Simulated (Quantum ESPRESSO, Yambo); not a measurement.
Two runs on SiC (F-43m).

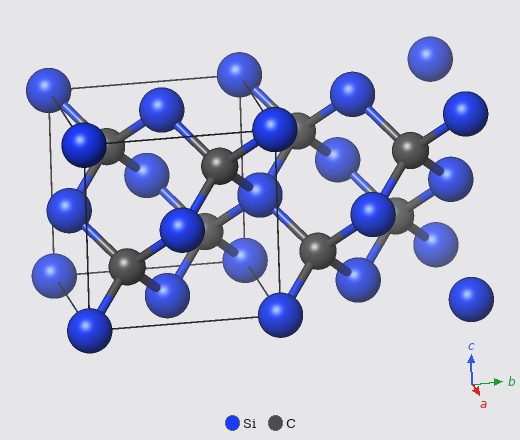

The structure (silicon blue, carbon dark grey). Bonds to atoms that aren't drawn are left out. 1×2×1 conventional cells are drawn. Some periodic images of atoms are drawn too.

The structure is cubic, space group F-43m (No. 216). Conventional cell: a = 4.358 Å, b = 4.358 Å, c = 4.358 Å, α = 90.00°, β = 90.00°, γ = 90.00°. Nearest to Si lie 4 C at 1.89 Å. C has 4 Si at 1.89 Å nearest. Farther neighbours are not listed.

```xyz
2
Lattice="0.0000 2.1790 2.1790 2.1790 0.0000 2.1790 2.1790 2.1790 0.0000" Properties=species:S:1:pos:R:3 pbc="T T T"
Si    0.0000    0.0000    0.0000
C     1.0895    1.0895    1.0895
```

The cell and positions come from the Crystallography Open Database and are kept as given unless a step says otherwise.

The first (Yambo, G0W0 on PBE, norm-conserving files, 4×4×4 mesh, 50 bands, screening to 129.3 eV, Godby-Needs plasmon pole) moved the gap on the mesh from 1.36 eV to 1.97 eV.

**Question.** What gap does the second give (Yambo, evGW on PBE, norm-conserving files, 4×4×4 mesh, 50 bands, screening to 129.3 eV, Godby-Needs plasmon pole, carried to self-consistency)?

2.25 eV, that is +0.29 eV from the first. Updating W too weakens the screening and widens the gap further.

The 4×4×4 mesh is coarse for this cell, which bears on the long-range parts of exchange and screening.

Measured cost of this study's runs, whether or not they are used above (PBE, SiC, 2 atoms, cutoff 74 Ry), all on 4 MPI ranks of Arm Neoverse V1, shared host:

| program | run | k-mesh | bands | runs | wall time |
| --- | --- | --- | --- | --- | --- |
| Quantum ESPRESSO's pw.x | SCF | 8×8×8 | – | 1 | 2 s |
| Quantum ESPRESSO's pw.x | states at fixed density | 4×4×4 | 50 | 1 | 1.4 s |

Each time is that of one step. Some steps read the files of earlier runs, which need not all be listed here.

[Paths, hosts, dates, memory and timing lines, banners, echoed tables and standing remarks are left out of the program output.]

[Logs are printed without paths, hosts, clocks, repeated set-up lines and the standing remarks that a program may print on its own settings, such as how far it seeks lower states.]

[Runs of the session that timed out or met a known fault of the program may be left out.]

[Hosts, paths, dates, database ids (printed as entryN), source tags and the programs' standing remarks are cut or masked in the printed files.]

[This study's Quantum ESPRESSO runs used version 7.5.]
